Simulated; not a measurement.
The site moment computed for NbCrP, space group Pnma.

Level of theory: PBE; plane-wave spin-polarised DFT, collinear, default PAW files, self-consistent single point. Run with cutoff 420 eV, 4×12×6 k-mesh, Fermi-Dirac occupations, smearing width 0.05 eV, search for lower states off, initial order antiferro q=(1/2,0,0) +--++--+, supercell matrix ([2, 0, 0], [0, 1, 0], [0, 0, 1]), start orbitals atoms, starting moments on Cr, summing to 0 μB. Functional: PBE. The state is antiferromagnetic and need not be the lowest. The cell is a computed entry of a database, at its computed volume; whether it is the phase that this substance takes at low temperature was not checked, so the results belong to this structure alone. The program's own search for lower states was off in the run that this rests on.

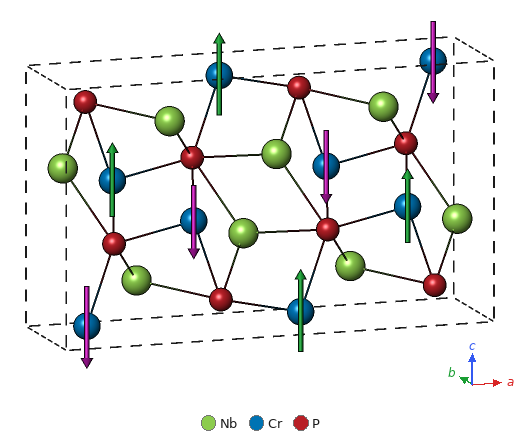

Site moment as arrows, the longest 1.13 μB. Up and down stand for the sign. Arrows give size and sign along the axis of quantisation, drawn up and down the page. The two directions have two colours.

Q: What does this show?

Of the site moment by atom, the largest in size is -1.13 μB, on Cr11. Opposed moments of equal size cancel, so the cell has no net moment.

Site moment by atom:

```csv
atom,site moment (μB)
Nb1,-0.02
Nb2,0.02
Nb3,-0.03
Nb4,0.03
Nb5,0.03
Nb6,-0.03
Nb7,0.02
Nb8,-0.02
Cr9,0.98
Cr10,-0.98
Cr11,-1.13
Cr12,1.13
Cr13,1.13
Cr14,-1.13
Cr15,-0.98
Cr16,0.98
P17,0.01
P18,-0.01
P19,-0.01
P20,0.01
P21,-0.01
P22,0.01
P23,0.01
P24,-0.01
```

Cost of the run (SCF, PBE, spin-polarised, NbCrP, 24 atoms, k-mesh 4×12×6, cutoff 420 eV): 4 min of wall time on 4 threads of Arm Neoverse V1, shared host.

[Logs and program files are shortened in this print: banners, set-up blocks, solver, clock and traceback lines can be left out without a mark of their own.]

[Logs are printed without paths, hosts, clocks, repeated set-up lines and the standing remarks that a program may print on its own settings, such as how far it seeks lower states.]

[Hosts, paths, dates, database ids (printed as entryN), source tags and the programs' standing remarks are cut or masked in the printed files.]

[Where a cell is said to come from a database of computed structures, the database is the Materials Project.]
